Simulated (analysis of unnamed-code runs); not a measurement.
# Gap states of V_Sn in a monolayer of SnS₂

A Sn vacancy (V_Sn) in a single layer of SnS₂, cut from the P6₃mc crystal, in a cell of 27 atoms before the defect (PBEsol). Dots mark filled levels, two electrons each.

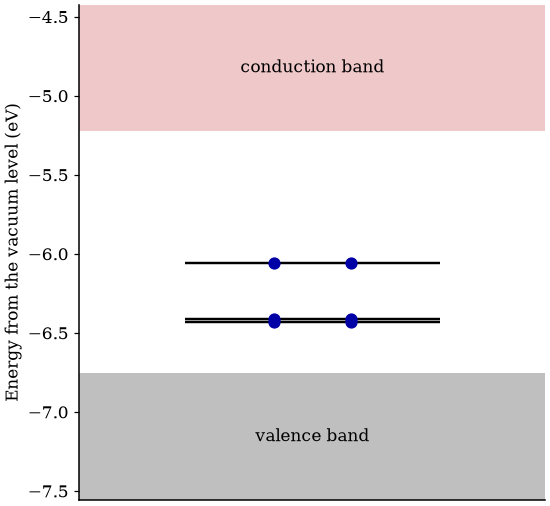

The host's gap runs from 6.76 to 5.22 eV below the vacuum, so it is 1.53 eV wide. Gaps by PBEsol fall short of measured ones as a rule, and spin–orbit coupling, left out here, shifts the band edges too. More than 0.15 eV from its edges the defect has three filled levels, 0.33 eV, 0.34 eV and 0.70 eV above the valence edge, and no empty one. The neutral defect costs 2.66 eV under S-rich and 3.95 eV under Sn-rich conditions. One more level (one filled) lies closer to the band edges and is left out, since in such a cell it can't be told from the host's. The layer was cut from the bulk crystal; whether it can stand alone isn't tested. These are one-particle levels of the neutral defect at the zone centre; they show where charge could go, not at which Fermi level the charge changes.

Unless a measurement is named, the values are calculated.

Wall times in the study that this comes from, which may hold more runs than are used here (PBEsol, cutoff 420 eV), all on 4 threads of Arm Neoverse V2, shared host:

| run | formula | atoms | k-mesh | wall time |
| --- | --- | --- | --- | --- |
| cell relaxation | SnS2 | 3 | 10×10×1 | 5.5 s |
| SCF | SnS2 | 27 | 1×1×1 | 3.2 s |
| SCF | SnS2 | 27 | 2×2×1 | 5.5 s |
| relaxation of atoms | SnS2 | 27 | 2×2×1 | 43 s |
| SCF and bands | SnS2 | 3 | 6×6×1 | 2.8 s |
| relaxation of atoms | Sn4S9 | 26 | 2×2×1 | 3.5 min |
| SCF | Sn4S9 | 26 | 2×2×1 | 61 s |
